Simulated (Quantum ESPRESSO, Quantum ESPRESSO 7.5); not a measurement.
**Al(111): a series in the number of layers**

Aim: how the results for Al(111) change with the number of layers.

Method: plane-wave DFT, PBE, GBRV ultrasoft pseudopotentials, in Quantum ESPRESSO 7.5.

The experiments to compare with:

“Properties of real metallic surfaces: Effects of density functional semilocality and van der Waals nonlocality” (2017, arxiv:1702.08515) quotes from earlier work for Al (clean (111) face): work function (clean (111) face) 4.32 eV.

Most raw output is cut from this account.

## Step 1: The starting structure

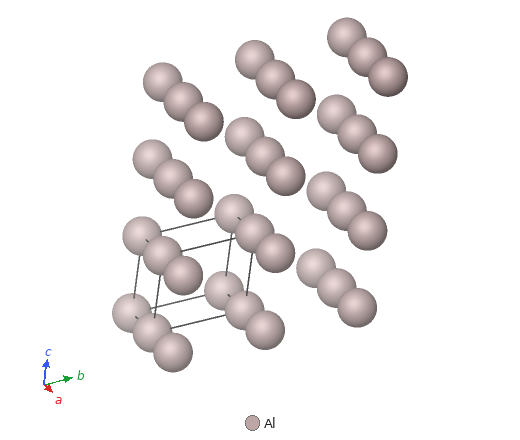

The cell as given, from the side, with the c axis up (aluminium light grey). 2×2×3 cells are drawn. Some periodic images of atoms are drawn too.

Set-up: Symmetric 1×1 slabs with 16 Å of vacuum in the starting cell; the two outer layers of each face relax in a periodic cell and the inner ones are held; a run under open boundaries (ESM, bc1) then gives the work function. Cold smearing of 0.02 Ry, one mesh for all thicknesses. The slabs take the lattice constants of the bulk relaxed by the same program.

Members 6, 7, 8 and 10 took the same steps and show in the table alone.

## Step 2: Relaxing cell and ions of the reference

The bulk crystal is relaxed in cell and atoms; the members are built on its lattice constants.

ref.vc.in reads:

```
&control
  prefix = 'ref.vc'
  outdir = './out'
  pseudo_dir = './pseudo'
  nstep = 40
  forc_conv_thr = 0.0003
  calculation = 'vc-relax'
/
&system
  ibrav = 0
  nat = 1
  ntyp = 1
  ecutwfc = 50
  ecutrho = 250
  occupations = 'smearing'
  smearing = 'mv'
  degauss = 0.02
/
&electrons
  conv_thr = 1e-09
  mixing_beta = 0.4
  electron_maxstep = 120
/
&ions
/
&cell
  press_conv_thr = 0.3
/
ATOMIC_SPECIES
  Al  26.9815  al_pbe_v1.uspp.F.UPF
CELL_PARAMETERS angstrom
  0.00000000000000 2.02500000000000 2.02500000000000
  2.02500000000000 0.00000000000000 2.02500000000000
  2.02500000000000 2.02500000000000 0.00000000000000
ATOMIC_POSITIONS crystal
  Al  0.000000000000 0.000000000000 0.000000000000
K_POINTS automatic
  17 17 17 0 0 0
```

Run with:

```console
> OMP_NUM_THREADS=1 mpirun -n 4 pw.x -nk 4 -in ref.vc.in > ref.vc.out
```

Elapsed: 7.3 s, on 4 MPI ranks of Arm Neoverse V1, shared host; peak memory 0.19 GiB; 28 s of CPU time.

Step by step:

| step | energy less that of the first step (eV) | largest force (eV/Å) | volume (Å³) |
| --- | --- | --- | --- |
| 1 | 0.0000 | 0.0000 | 16.61 |
| 2 | -0.0002 | 0.0000 | 16.56 |
| 3 | -0.0002 | 0.0000 | 16.48 |
| 4 | -0.0002 | 0.0000 | 16.48 |

| conventional cell, symmetrised | before | after | change |
| --- | --- | --- | --- |
| a (Å) | 4.050 | 4.040 | -0.3 % |
| b (Å) | 4.050 | 4.040 | -0.3 % |
| c (Å) | 4.050 | 4.040 | -0.3 % |
| volume (Å³/atom) | 16.61 | 16.48 | -0.8 % |

The relaxed structure:

```cif
data_structure
_symmetry_space_group_name_H-M 'P 1'
_symmetry_Int_Tables_number 1
_cell_length_a 2.8564
_cell_length_b 2.8564
_cell_length_c 2.8564
_cell_angle_alpha 60.000
_cell_angle_beta 60.000
_cell_angle_gamma 60.000
_cell_volume 16.48
loop_
_atom_site_label
_atom_site_type_symbol
_atom_site_fract_x
_atom_site_fract_y
_atom_site_fract_z
_atom_site_occupancy
Al1 Al 0.00000 0.00000 0.00000 1
```

 The last row is no step: it is a fresh SCF in the final cell with a new plane-wave basis, +0 meV from the row before.

Read from the output:

| Property | Result |
| --- | --- |
| free energy | -91.2658 eV |
| Fermi energy | 7.908 eV |

## Step 3: Ground state of the reference

A bulk run at that cell gives the reference energy and levels.

ref.bulk.in reads:

```
&control
  prefix = 'ref.bulk'
  outdir = './out'
  pseudo_dir = './pseudo'
  calculation = 'scf'
  tprnfor = .true.
/
&system
  ibrav = 0
  nat = 1
  ntyp = 1
  ecutwfc = 40
  ecutrho = 200
  occupations = 'smearing'
  smearing = 'mv'
  degauss = 0.02
/
&electrons
  conv_thr = 1e-09
  mixing_beta = 0.4
  electron_maxstep = 120
/
ATOMIC_SPECIES
  Al  26.9815  al_pbe_v1.uspp.F.UPF
CELL_PARAMETERS angstrom
  0.00000000000000 2.01977479900000 2.01977479900000
  2.01977479900000 0.00000000000000 2.01977479900000
  2.01977479900000 2.01977479900000 0.00000000000000
ATOMIC_POSITIONS crystal
  Al  0.000000000000 0.000000000000 0.000000000000
K_POINTS automatic
  17 17 17 0 0 0
```

Run with:

```console
> OMP_NUM_THREADS=1 mpirun -n 4 pw.x -nk 4 -in ref.bulk.in > ref.bulk.out
```

Wall time 2.4 s (4 MPI ranks); peak memory 0.18 GiB.

Read from the output:

- free energy: -91.2657 eV

## Step 4: Relaxation with pw.x, 4 layers

What the set-up leaves free in this member is relaxed.

System of this step: Al(111), 4 layers. The cell holds 4 atoms: 4 Al. Cell: a = 2.856 Å, b = 2.856 Å, c = 22.955 Å, α = 90.0°, β = 90.0°, γ = 60.0°. It derives from Al. Vacuum lies along c.

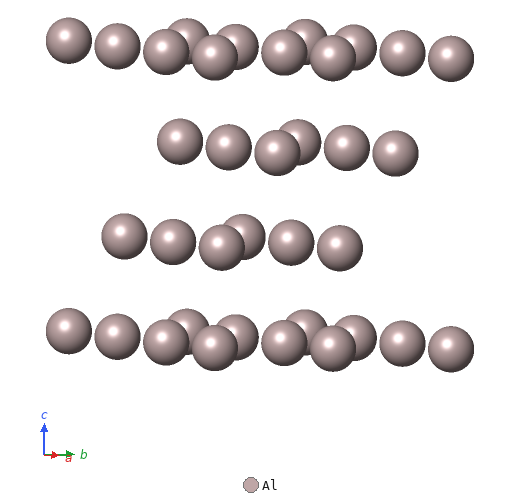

The cell of this step (aluminium light grey). 3×2×1 cells are drawn. Some periodic images of atoms are drawn too.

m0.relax.in reads:

```
&control
  prefix = 'm0.relax'
  outdir = './out'
  pseudo_dir = './pseudo'
  nstep = 40
  forc_conv_thr = 0.001
  calculation = 'relax'
/
&system
  ibrav = 0
  nat = 4
  ntyp = 1
  ecutwfc = 40
  ecutrho = 200
  occupations = 'smearing'
  smearing = 'mv'
  degauss = 0.02
/
&electrons
  conv_thr = 1e-08
  mixing_beta = 0.4
  electron_maxstep = 120
  mixing_mode = 'local-TF'
/
&ions
/
ATOMIC_SPECIES
  Al  26.9815  al_pbe_v1.uspp.F.UPF
CELL_PARAMETERS angstrom
  2.85639291368519 0.00000000000000 0.00000000000000
  1.42819645684260 2.47370882644123 0.00000000000000
  0.00000000000000 0.00000000000000 22.95541960466500
ATOMIC_POSITIONS crystal
  Al  0.000000000000 0.000000000000 0.347602325204
  Al  0.333333333300 0.333333333300 0.449200775068
  Al  0.666666666700 0.666666666700 0.550799224932
  Al  0.000000000000 0.000000000000 0.652397674796
K_POINTS automatic
  12 12 1 0 0 0
```

Run with:

```console
> OMP_NUM_THREADS=1 mpirun -n 4 pw.x -nk 4 -in m0.relax.in > m0.relax.out
```

Run time: 64 s. Hardware: 4 MPI ranks; peak memory 0.34 GiB.

The steps of the relaxation:

| step | energy less that of the first step (eV) | largest force (eV/Å) |
| --- | --- | --- |
| 1 | 0.0000 | 0.1324 |
| 2 | -0.0007 | 0.1099 |
| 3 | -0.0012 | 0.0856 |
| 4 | -0.0019 | 0.0496 |
| 5 | -0.0022 | 0.0359 |
| 6 | -0.0023 | 0.0356 |
| 7 | -0.0024 | 0.0347 |
| 8 | -0.0024 | 0.0328 |
| 9 | -0.0026 | 0.0297 |
| 10 | -0.0027 | 0.0247 |

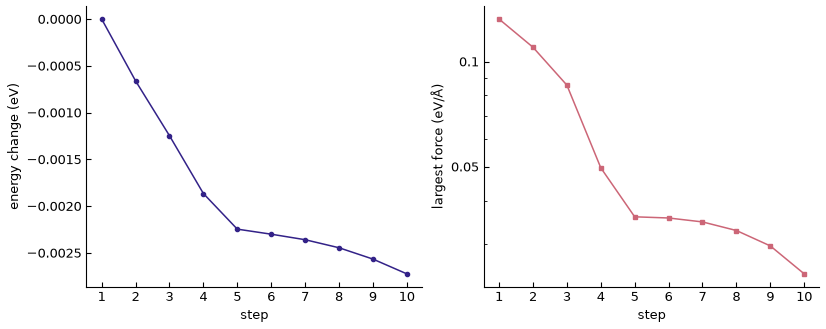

Energy and largest force along the relaxation.

The atoms that moved most (Å):

| atom | dx | dy | dz | length |
| --- | --- | --- | --- | --- |
| Al2 | 0.000 | 0.000 | 0.020 | 0.020 |
| Al3 | 0.000 | 0.000 | -0.020 | 0.020 |
| Al4 | 0.000 | 0.000 | -0.010 | 0.010 |
| Al1 | 0.000 | 0.000 | 0.010 | 0.010 |

Final coordinates:

```cif
data_structure
_symmetry_space_group_name_H-M 'P 1'
_symmetry_Int_Tables_number 1
_cell_length_a 2.8564
_cell_length_b 2.8564
_cell_length_c 22.9554
_cell_angle_alpha 90.000
_cell_angle_beta 90.000
_cell_angle_gamma 60.000
_cell_volume 162.20
loop_
_atom_site_label
_atom_site_type_symbol
_atom_site_fract_x
_atom_site_fract_y
_atom_site_fract_z
_atom_site_occupancy
Al1 Al 0.00000 0.00000 0.34803 1
Al2 Al 0.33333 0.33333 0.45007 1
Al3 Al 0.66667 0.66667 0.54993 1
Al4 Al 0.00000 0.00000 0.65197 1
```

This step gave:

- free energy: -364.3043 eV
- Fermi energy: 0.8905 eV

## Step 5: Self-consistent run, 4 layers

A run under open boundaries on these atoms gives the vacuum levels.

m0.esm.in reads:

```
&control
  prefix = 'm0.esm'
  outdir = './out'
  pseudo_dir = './pseudo'
  calculation = 'scf'
  tprnfor = .true.
/
&system
  ibrav = 0
  nat = 4
  ntyp = 1
  ecutwfc = 40
  ecutrho = 200
  occupations = 'smearing'
  smearing = 'mv'
  degauss = 0.02
  assume_isolated = 'esm'
  esm_bc = 'bc1'
/
&electrons
  conv_thr = 1e-08
  mixing_beta = 0.25
  electron_maxstep = 160
  mixing_mode = 'local-TF'
  mixing_ndim = 12
/
ATOMIC_SPECIES
  Al  26.9815  al_pbe_v1.uspp.F.UPF
CELL_PARAMETERS angstrom
  2.85639291368519 0.00000000000000 0.00000000000000
  1.42819645684260 2.47370882644123 0.00000000000000
  0.00000000000000 0.00000000000000 22.95541960466500
ATOMIC_POSITIONS crystal
  Al  0.000000000000 0.000000000000 -0.151970725600
  Al  0.333333333300 0.333333333300 -0.049926895000
  Al  0.666666666700 0.666666666700 0.049926895000
  Al  0.000000000000 0.000000000000 0.151970725600
K_POINTS automatic
  12 12 1 0 0 0
```

Run with:

```console
> OMP_NUM_THREADS=1 mpirun -n 4 pw.x -nk 4 -in m0.esm.in > m0.esm.out
```

Run time: 25 s. Hardware: 4 MPI ranks; peak memory 0.34 GiB; 100 s of CPU time.

Numbers from this step:

```
Fermi energy                                                   : -4.016 eV
vacuum line at the lower end of the cell, over the Fermi level : 4.016 eV
vacuum line at the upper end of the cell, over the Fermi level : 4.016 eV
```

The potential energy, planar mean oscillates, so the rows of the table below give means over windows of 2 Å about each position, cut where the curve ends. Its maxima inside the range that stand out by 2 % of the span (Å: eV): -2.3: -0.468, 0.0: -0.697, 2.3: -0.468. Its minima: -3.4: -14.1, -1.1: -14.3, 1.1: -14.3, 3.4: -14.1.

Electrostatic potential energy of an electron; zero at the Fermi level. Potential energy, planar mean against z; means over each step:

| z (Å) | potential energy, planar mean (eV) |
| --- | --- |
| -10 | 4.02 |
| -8 | 4.01 |
| -6 | 3.77 |
| -4 | -6.30 |
| -2 | -6.06 |
| 0 | -5.98 |
| 2 | -6.06 |
| 4 | -6.30 |
| 6 | 3.77 |
| 8 | 4.01 |
| 10 | 4.02 |

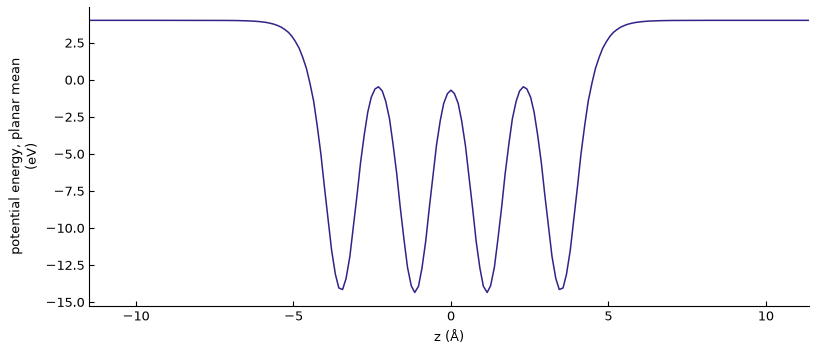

Potential energy, planar mean against z.

The vacuum levels are read from the outermost 0.7 Å of the cell on either side.

Inside the slab this potential holds the local part of the pseudopotentials, which can be repulsive at the nuclei; only its value in the vacuum has a meaning of its own.

## Step 6: Relaxation with pw.x, 5 layers

System of this step: Al(111), 5 layers. The cell holds 5 atoms: 5 Al. Cell: a = 2.856 Å, b = 2.856 Å, c = 25.288 Å, α = 90.0°, β = 90.0°, γ = 60.0°. It derives from Al. Vacuum lies along c.

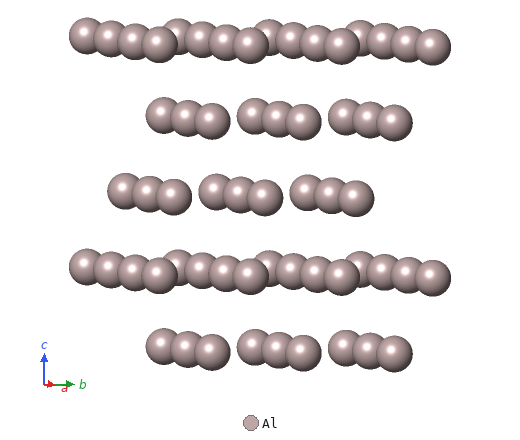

The cell of this step (aluminium light grey). 3×3×1 cells are drawn. Some periodic images of atoms are drawn too.

m1.relax.in reads:

```
&control
  prefix = 'm1.relax'
  outdir = './out'
  pseudo_dir = './pseudo'
  nstep = 40
  forc_conv_thr = 0.001
  calculation = 'relax'
/
&system
  ibrav = 0
  nat = 5
  ntyp = 1
  ecutwfc = 40
  ecutrho = 200
  occupations = 'smearing'
  smearing = 'mv'
  degauss = 0.02
/
&electrons
  conv_thr = 1e-08
  mixing_beta = 0.4
  electron_maxstep = 120
  mixing_mode = 'local-TF'
/
&ions
/
ATOMIC_SPECIES
  Al  26.9815  al_pbe_v1.uspp.F.UPF
CELL_PARAMETERS angstrom
  2.85639291368519 0.00000000000000 0.00000000000000
  1.42819645684260 2.47370882644123 0.00000000000000
  0.00000000000000 0.00000000000000 25.28765465247514
ATOMIC_POSITIONS crystal
  Al  0.666666666700 0.666666666700 0.315543586002
  Al  0.000000000000 0.000000000000 0.407771793001
  Al  0.333333333300 0.333333333300 0.500000000000 0 0 0
  Al  0.666666666700 0.666666666700 0.592228206999
  Al  0.000000000000 0.000000000000 0.684456413998
K_POINTS automatic
  12 12 1 0 0 0
```

Run with:

```console
> OMP_NUM_THREADS=1 mpirun -n 4 pw.x -nk 4 -in m1.relax.in > m1.relax.out
```

The job ended after 57 s (4 MPI ranks; peak memory 0.37 GiB; 3.8 min of CPU time).

Relaxation path:

| step | energy less that of the first step (eV) | largest force (eV/Å) |
| --- | --- | --- |
| 1 | 0.0000 | 0.0880 |
| 2 | -0.0005 | 0.0784 |
| 3 | -0.0010 | 0.0682 |
| 4 | -0.0016 | 0.0537 |
| 5 | -0.0020 | 0.0333 |
| 6 | -0.0022 | 0.0225 |

The atoms that moved most (Å):

| atom | dx | dy | dz | length |
| --- | --- | --- | --- | --- |
| Al1 | 0.000 | 0.000 | -0.016 | 0.016 |
| Al5 | 0.000 | 0.000 | 0.016 | 0.016 |
| Al4 | 0.000 | 0.000 | -0.011 | 0.011 |
| Al2 | 0.000 | 0.000 | 0.011 | 0.011 |

 On the free atoms the largest force ends at 0.022 eV/Å.

Numbers from this step:

* free energy: -455.6107 eV
* Fermi energy: 1.500 eV

## Step 7: SCF with pw.x, 5 layers

m1.esm.in reads:

```
&control
  prefix = 'm1.esm'
  outdir = './out'
  pseudo_dir = './pseudo'
  calculation = 'scf'
  tprnfor = .true.
/
&system
  ibrav = 0
  nat = 5
  ntyp = 1
  ecutwfc = 40
  ecutrho = 200
  occupations = 'smearing'
  smearing = 'mv'
  degauss = 0.02
  assume_isolated = 'esm'
  esm_bc = 'bc1'
/
&electrons
  conv_thr = 1e-08
  mixing_beta = 0.25
  electron_maxstep = 160
  mixing_mode = 'local-TF'
  mixing_ndim = 12
/
ATOMIC_SPECIES
  Al  26.9815  al_pbe_v1.uspp.F.UPF
CELL_PARAMETERS angstrom
  2.85639291368519 0.00000000000000 0.00000000000000
  1.42819645684260 2.47370882644123 0.00000000000000
  0.00000000000000 0.00000000000000 25.28765465247514
ATOMIC_POSITIONS crystal
  Al  0.666666666700 0.666666666700 -0.185076019300
  Al  0.000000000000 0.000000000000 -0.091802148200
  Al  0.333333333300 0.333333333300 0.000000000000
  Al  0.666666666700 0.666666666700 0.091802148200
  Al  0.000000000000 0.000000000000 0.185076019300
K_POINTS automatic
  12 12 1 0 0 0
```

Run with:

```console
> OMP_NUM_THREADS=1 mpirun -n 4 pw.x -nk 4 -in m1.esm.in > m1.esm.out
```

The job ended after 51 s (4 MPI ranks; peak memory 0.37 GiB; 3.4 min of CPU time).

Read from the output:

| Property | Result |
| --- | --- |
| Fermi energy | -4.101 eV |
| vacuum line at the lower end of the cell, over the Fermi level | 4.101 eV |
| vacuum line at the upper end of the cell, over the Fermi level | 4.101 eV |

Inside the slab this potential holds the local part of the pseudopotentials, which can be repulsive at the nuclei; only its value in the vacuum has a meaning of its own.

## Step 8: Relaxing the ions, 12 layers

System of this step: Al(111), 12 layers. The cell holds 12 atoms: 12 Al. Cell: a = 2.856 Å, b = 2.856 Å, c = 41.613 Å, α = 90.0°, β = 90.0°, γ = 60.0°. It derives from Al. Vacuum lies along c.

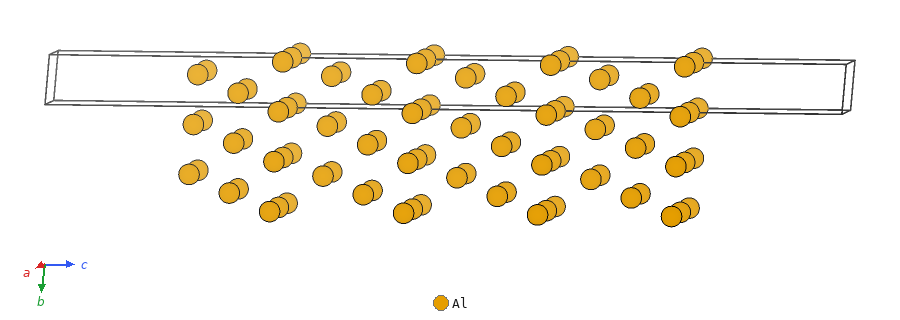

The cell of this step (aluminium orange). 2×3×1 cells are drawn. Some periodic images of atoms are drawn too.

m6.relax.in reads:

```
&control
  prefix = 'm6.relax'
  outdir = './out'
  pseudo_dir = './pseudo'
  nstep = 40
  forc_conv_thr = 0.001
  calculation = 'relax'
/
&system
  ibrav = 0
  nat = 12
  ntyp = 1
  ecutwfc = 40
  ecutrho = 200
  occupations = 'smearing'
  smearing = 'mv'
  degauss = 0.02
/
&electrons
  conv_thr = 1e-08
  mixing_beta = 0.4
  electron_maxstep = 120
  mixing_mode = 'local-TF'
/
&ions
/
ATOMIC_SPECIES
  Al  26.9815  al_pbe_v1.uspp.F.UPF
CELL_PARAMETERS angstrom
  2.85639291368519 0.00000000000000 0.00000000000000
  1.42819645684260 2.47370882644123 0.00000000000000
  0.00000000000000 0.00000000000000 41.61329998714616
ATOMIC_POSITIONS crystal
  Al  0.333333333300 0.333333333300 0.191750167208
  Al  0.666666666700 0.666666666700 0.247795591352
  Al  0.000000000000 0.000000000000 0.303841015496 0 0 0
  Al  0.333333333300 0.333333333300 0.359886439640 0 0 0
  Al  0.666666666700 0.666666666700 0.415931863784 0 0 0
  Al  0.000000000000 0.000000000000 0.471977287928 0 0 0
  Al  0.333333333300 0.333333333300 0.528022712072 0 0 0
  Al  0.666666666700 0.666666666700 0.584068136216 0 0 0
  Al  0.000000000000 0.000000000000 0.640113560360 0 0 0
  Al  0.333333333300 0.333333333300 0.696158984504 0 0 0
  Al  0.666666666700 0.666666666700 0.752204408648
  Al  0.000000000000 0.000000000000 0.808249832792
K_POINTS automatic
  12 12 1 0 0 0
```

Run with:

```console
> OMP_NUM_THREADS=1 mpirun -n 4 pw.x -nk 4 -in m6.relax.in > m6.relax.out
```

Elapsed: 5.7 min, on 4 MPI ranks; peak memory 0.58 GiB; 23 min of CPU time.

The steps of the relaxation:

| step | energy less that of the first step (eV) | largest force (eV/Å) |
| --- | --- | --- |
| 1 | 0.0000 | 0.0655 |
| 2 | -0.0003 | 0.0589 |
| 3 | -0.0006 | 0.0518 |
| 4 | -0.0010 | 0.0416 |
| 5 | -0.0013 | 0.0271 |
| 6 | -0.0014 | 0.0134 |

The atoms that moved most (Å):

| atom | dx | dy | dz | length |
| --- | --- | --- | --- | --- |
| Al1 | 0.000 | 0.000 | -0.012 | 0.012 |
| Al12 | 0.000 | 0.000 | 0.012 | 0.012 |
| Al11 | 0.000 | 0.000 | -0.010 | 0.010 |
| Al2 | 0.000 | 0.000 | 0.010 | 0.010 |

 On the free atoms the largest force ends at 0.013 eV/Å.

Read from the output:

```
free energy  : -1094.3702 eV
Fermi energy : 4.083 eV
```

## Step 9: Self-consistent run, 12 layers

m6.esm.in reads:

```
&control
  prefix = 'm6.esm'
  outdir = './out'
  pseudo_dir = './pseudo'
  calculation = 'scf'
  tprnfor = .true.
/
&system
  ibrav = 0
  nat = 12
  ntyp = 1
  ecutwfc = 40
  ecutrho = 200
  occupations = 'smearing'
  smearing = 'mv'
  degauss = 0.02
  assume_isolated = 'esm'
  esm_bc = 'bc1'
/
&electrons
  conv_thr = 1e-08
  mixing_beta = 0.25
  electron_maxstep = 160
  mixing_mode = 'local-TF'
  mixing_ndim = 12
/
ATOMIC_SPECIES
  Al  26.9815  al_pbe_v1.uspp.F.UPF
CELL_PARAMETERS angstrom
  2.85639291368519 0.00000000000000 0.00000000000000
  1.42819645684260 2.47370882644123 0.00000000000000
  0.00000000000000 0.00000000000000 41.61329998714616
ATOMIC_POSITIONS crystal
  Al  0.333333333300 0.333333333300 -0.308547525200
  Al  0.666666666700 0.666666666700 -0.251964453500
  Al  0.000000000000 0.000000000000 -0.196158984500
  Al  0.333333333300 0.333333333300 -0.140113560400
  Al  0.666666666700 0.666666666700 -0.084068136200
  Al  0.000000000000 0.000000000000 -0.028022712100
  Al  0.333333333300 0.333333333300 0.028022712100
  Al  0.666666666700 0.666666666700 0.084068136200
  Al  0.000000000000 0.000000000000 0.140113560400
  Al  0.333333333300 0.333333333300 0.196158984500
  Al  0.666666666700 0.666666666700 0.251964453500
  Al  0.000000000000 0.000000000000 0.308547525200
K_POINTS automatic
  12 12 1 0 0 0
```

Run with:

```console
> OMP_NUM_THREADS=1 mpirun -n 4 pw.x -nk 4 -in m6.esm.in > m6.esm.out
```

The job ended after 6.3 min (4 MPI ranks; peak memory 0.58 GiB; 25 min of CPU time).

This step gave:

| Quantity | Value |
| --- | --- |
| Fermi energy | -4.024 eV |
| vacuum line at the lower end of the cell, over the Fermi level | 4.024 eV |
| vacuum line at the upper end of the cell, over the Fermi level | 4.024 eV |

Inside the slab this potential holds the local part of the pseudopotentials, which can be repulsive at the nuclei; only its value in the vacuum has a meaning of its own.

[end of part 1 of 2]

[Logs are printed without paths, hosts, clocks, repeated set-up lines and the standing remarks that a program may print on its own settings, such as how far it seeks lower states.]

[Hosts, paths, dates, database ids (printed as entryN), source tags and the programs' standing remarks are cut or masked in the printed files.]

[Maps of the electrostatic potential energy from the unnamed code leave out the sawtooth potential of an applied field or a dipole correction, so their vacuum need not be flat; planar profiles and work functions include it.]
